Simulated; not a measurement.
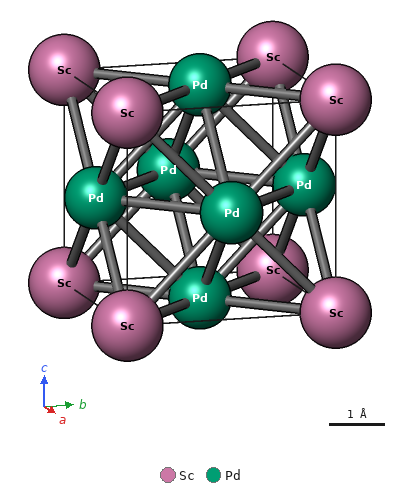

The input geometry (ball-and-stick view of the cell of the calculation, seen slightly off an axis). Near neighbours in the crystal (not all of them lie inside the picture): Sc has 12 Pd at 2.81 Å; Pd has 8 Pd at 2.81 Å and 4 Sc at 2.81 Å.

# Run report: ScPd₃, single-point calculation

System: ScPd₃ (4 atoms in the cell).
Method: DFT, PBE, plane waves, PAW, no spin polarisation.

The structure derives from an entry of the Crystallography Open Database.

### Input
```yaml
crystal:
  lattice:
    - [3.967158542, 0.0, 0.0]
    - [0.0, 3.967158542, 0.0]
    - [0.0, 0.0, 3.967158542]
  atoms:
    - { symbol: Sc, position: [0.0, 0.0, 0.0] }
    - { symbol: Pd, position: [0.0, 0.5, 0.5] }
    - { symbol: Pd, position: [0.5, 0.0, 0.5] }
    - { symbol: Pd, position: [0.5, 0.5, 0.0] }
basis:
  ecutwfc: 420
kpoints:
  mp_grid: { grid: [12, 12, 12] }
hamiltonian:
  xc: pbe
scf:
  occupations: { method: gaussian, width: 0.1 }
  convergence: { dr2_threshold: 0.0001 }
output:
  forces: true
  eigenvalues: true
  stress: true
```

Command:
```bash
dft run input.yaml --threads 1 --pin off --max-ram 2560MiB --backend cpu --events-out ev --progress --plain --runs-dir out
```

### Output
```
Warning: scf.convergence.dr2_threshold = 1e-4 eV is looser than this run's default, which is 1e-7 eV or tighter. The error in the forces grows as the threshold's square root, so leave the key out unless less accurate forces are enough
Warning: output.stress: scf.convergence.dr2_threshold = 1e-4 eV is looser than the 4e-10 eV advised for a printed stress (1e-10 eV for each atom of the cell: 4). What an SCF threshold leaves in a stress goes as its square root, and in the free energy as the threshold itself, and one threshold admits the most on a small cell: of the crystals measured, under no hybrid functional and no lock of the moments, on runs that ended without the residual-converged pass, on stresses that held no estimate of that error, the worst erred by over 100 MPa in a component at 1e-7 eV an atom and by under 5 at 1e-10. Set scf.convergence.dr2_threshold to 4e-10 eV or tighter. The threshold is an SCF's pass mark: one that does not reach it within its budget of iterations ends unconverged, or closes short of it on a stop that the run arms, and scf.convergence.dr2_threshold's page says what that costs each kind of run
Engine: dft, aarch64-unknown-linux-gnu
Pseudopotentials: kind: paw
Pseudopotential: Sc, paw, valence charge 11, recommended cutoff 420 eV (normal), Sc.paw
Pseudopotential: Pd, paw, valence charge 18, recommended cutoff 420 eV (normal), Pd.paw
Functional definition: PBE
  parameter kappa = 0.804
  parameter beta = 0.06672455060314922
  exchange = pbe_x(kappa = kappa, mu = beta*pi^2/3)
  correlation = pbe_c(beta = beta)
Crystal: 4 atoms, lattice volume = 62.437 Å³
Basis set: ecut = 420 eV, 1213 PW (Γ), exchange–correlation on 54×54×54 points (8 copies of the dense FFT grid, shifted against one another)
Bands: 39, of which v1, the nominal top of the filled ones, is band 33 counted from 1 (32 counted from 0)
Symmetry: 48 space group operations
Space group: Pm-3m (ITA 221), of the structure as read, at distance tolerance 4.0e-5 Å
k-points: 84 of 1728
Non-local potential: Sc, projectors of the file, l = 0: 3, l = 1: 2, l = 2: 3, l = 3: 1
Non-local potential: Pd, projectors of the file, l = 0: 2, l = 1: 2, l = 2: 2, l = 3: 1
PAW form: soft (Blöchl's): semilocal exchange-correlation on the pseudo side does not see the compensation charge
PAW one-centre angular grid: Sc, 590 points (default); XC on 64 Gauss nodes
PAW one-centre angular grid: Pd, 590 points (default); XC on 64 Gauss nodes
Initial density: superposition of atomic densities (neutral atoms: chi_scale 0, normalization atom), corrected by the library's trained network
Initial wavefunctions: pseudopotential atomic-orbital guess
Functional: x = pbe(κ = 0.804, μ = 0.2195149727645171), c = pbe(β = 0.06672455060314922)
SCF iter   1: F=—  HF=-23057.724453 eV  |F-HF|=—  |Δ(HF+E_count)|=         —  Δρ=2.55e-3  dr2=4.03e-3  ethr=1.77e-3  ⟨swp⟩=4.8  Hψ=11218  notcnv=0
preconditioner: auto → Kerker (q_TF=auto, 2.747 Å⁻¹)  [metal: Δε(μ)=0.006 eV  Ē_g=9.351 eV  σ=0.100 eV  W_gap=0.04  n_scr=26 (ndim 8)  ℏωp=29.3 eV  f_vac=0.000  D(μ)=3.43/eV (n_scr^D=26)]
SCF iter   2: F=—  HF=-23057.724918 eV  |F-HF|=—  |Δ(HF+E_count)|=   4.66e-4  Δρ=1.52e-3  dr2=1.93e-3  ethr=6.20e-6  ⟨swp⟩=1.3  Hψ=4071  notcnv=0
SCF iter   3: F=—  HF=-23057.724751 eV  |F-HF|=—  |Δ(HF+E_count)|=   1.67e-4  Δρ=2.70e-4  dr2=4.91e-5  ethr=2.97e-6  ⟨swp⟩=2.1  Hψ=4505  notcnv=0
iter 4 did not close the SCF: its close was put off for the readings that it lacked (scf_convergence_deferred on its scf_iter line)
SCF iter   4: F=-23057.724744 eV  HF=-23057.724746 eV  |F-HF|=1.26e-6  |Δ(HF+E_count)|=   5.43e-6  Δρ=6.05e-5  dr2=2.82e-6  ethr=7.55e-8  ⟨swp⟩=2.2  Hψ=4550  notcnv=0
iter 5 did not close the SCF: its close was put off for the readings that it lacked (scf_convergence_deferred on its scf_iter line)
SCF iter   5: F=-23057.724746 eV  HF=-23057.724746 eV  |F-HF|=2.90e-8  |Δ(HF+E_count)|=  1.27e-10  Δρ=1.72e-5  dr2=1.69e-7  ethr=4.33e-9  ⟨swp⟩=2.0  Hψ=4184  notcnv=0
SCF iter   6: F=-23057.724746 eV  HF=-23057.724746 eV  |F-HF|=3.48e-9  |Δ(HF+E_count)|=   1.04e-8  Δρ=3.87e-6  dr2=1.12e-8  ethr=2.60e-10  ⟨swp⟩=4.1  Hψ=9253  notcnv=0
SCF 1 converged in 6 iterations: F = -23057.724746 eV  dr2 = 1.12e-8
  greatest PAW one-centre occupation: 0.999 electrons in one spin orbital (limit 2), on the Pd atom at site 3 (counted from 0), in its partial waves of l = 0
```

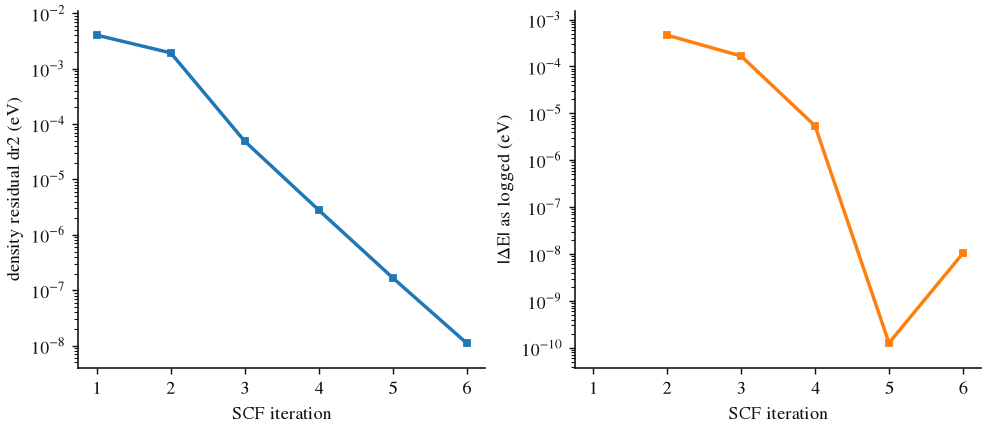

Convergence of the self-consistent field: density residual dr2 and size of the energy change against the SCF iteration. The residual falls at every step.

```
SCF converged after 6 iterations
Free energy (F): -23057.724746 eV
Harris-Foulkes:  -23057.724746 eV  (|F-HF|=3.48e-9)
Internal energy: -23057.707718 eV  (E = F + TS)
E sigma→0 (E₀):  -23057.716232 eV
Entropy (-TS):   -0.017027 eV (-4.257 meV/atom)
Fermi energy:    17.885896 eV
--- Per-component energies (eV) ---
  E_band       = -590.697370
  E_kinetic    = 1809.250760
  E_local      = -6419.325073  (includes V_loc(G=0)·N_el)
  E_nonlocal   = 730.407724
  E_hartree    = 2581.604578
  E_xc         = -614.307218
  E_vxc        = -769.297622  (∫ρ·V_xc dr)
  E_paw        = -12206.040064  (= ΣΔE_a)
  E_vpaw       = -1104.946462  (= ΣTr[D̂ρ^β])
  E_aug_tail   = 0.000645  (compensation charges beyond the density's cutoff)
  E_ewald      = -8939.299071
  E_smearing   = -0.017027  (= −TS)
  E_closure    = -0.000000  (closes the sum)
  Σ components = -23057.724746   (vs F -23057.724746, Δ=0.00e0)
--- Forces (eV/Å), atoms counted from 1 ---
  atom   1  Sc     0.00000000     0.00000000     0.00000000
  atom   2  Pd     0.00000000     0.00000000     0.00000000
  atom   3  Pd     0.00000000    -0.00000000     0.00000000
  atom   4  Pd     0.00000000     0.00000000    -0.00000000
  max |Σ_I F_I| component: 2.08e-28 eV/Å
--- Stress (GPa, compression-positive) ---
        4.670216      -0.000000       0.000000
        0.000000       4.670216       0.000000
        0.000000       0.000000       4.670216
  P = ⅓ Tr σ = 4.6702 GPa (46.702 kbar)
--- Band table (eV; the first three rows and the last of 84) ---
  k-point 0: bands = ["-66.1896", "-66.1473", "-66.1473", "-32.0181", "-32.0181", "-32.0181", "-31.9154", "-31.9154", "-31.9154", "-31.7604", "-31.7604", "-31.7604", "-31.3489", "-9.9737", "-9.9737", "-9.9737", "11.1740", "12.9091", "13.0558", "13.0558", "13.3300", "13.3300", "13.3300", "15.5984", "15.5984", "15.5984", "16.9334", "16.9334", "17.5617", "18.0011", "18.0011", "18.0011", "20.8773", "20.8773", "21.2427", "21.2427", "21.2427", "21.8502", "21.8502"]
  k-point 1: bands = ["-66.1889", "-66.1479", "-66.1473", "-32.0163", "-32.0160", "-32.0160", "-31.9160", "-31.9160", "-31.9156", "-31.7648", "-31.7620", "-31.7620", "-31.3464", "-9.9768", "-9.9741", "-9.9741", "11.2568", "12.9548", "13.0908", "13.1148", "13.3576", "13.3744", "13.3744", "15.5601", "15.6178", "15.6178", "16.8833", "16.9395", "17.5124", "17.8266", "17.8266", "18.0012", "20.4549", "20.8358", "20.9951", "20.9951", "21.2939", "21.8428", "22.2503"]
  k-point 2: bands = ["-66.1870", "-66.1498", "-66.1473", "-32.0110", "-32.0099", "-32.0099", "-31.9179", "-31.9179", "-31.9160", "-31.7769", "-31.7663", "-31.7663", "-31.3400", "-9.9852", "-9.9752", "-9.9752", "11.5002", "13.0853", "13.1889", "13.2861", "13.4381", "13.5069", "13.5069", "15.4504", "15.6693", "15.6693", "16.7395", "16.9531", "17.3685", "17.3931", "17.3931", "18.0016", "19.5696", "20.6344", "20.6344", "20.7216", "21.2412", "21.8229", "23.0050"]
  k-point 83: bands = ["-66.1612", "-66.1612", "-66.1612", "-32.0332", "-32.0332", "-32.0332", "-32.0221", "-31.8366", "-31.8366", "-31.8366", "-31.7343", "-31.7343", "-31.3447", "-9.9966", "-9.9966", "-9.9966", "13.0964", "13.1308", "13.1308", "13.1308", "14.9525", "14.9525", "14.9525", "15.6867", "15.6867", "15.6867", "15.9977", "15.9977", "17.6617", "17.6617", "17.6617", "18.8027", "19.0057", "19.0057", "19.0057", "20.4031", "20.4031", "20.4031", "21.4950"]
```

### Summary

| quantity | value |
| --- | --- |
| outcome | converged |
| space group (tolerance 0.01 Å) | Pm-3m (221) |
| electrons treated | 65 |
| free energy | −23057.7247 eV |
| Fermi energy | 17.886 eV |
| gap on the k-point mesh | none (metallic) |
| pressure | 4.67 GPa |
| largest force (length of the vector) | under 0.001 eV/Å |
| hardware | 1 thread of Arm Neoverse V1, 24 GiB of memory available, shared host |
| wall time | 12 s |
| peak memory | 0.41 GiB |

### Notes

Settings chosen away from the usual ones: kpoints.mp_grid.grid set to [12, 12, 12] (from [10, 10, 10]); scf.convergence.dr2_threshold set to 0.0001. These settings are looser than, or depart from, a standard set-up, so the numbers are not reference values for this system. Warnings of the run: the SCF threshold is loose for the printed forces; the SCF threshold is looser than advised for the printed stress.
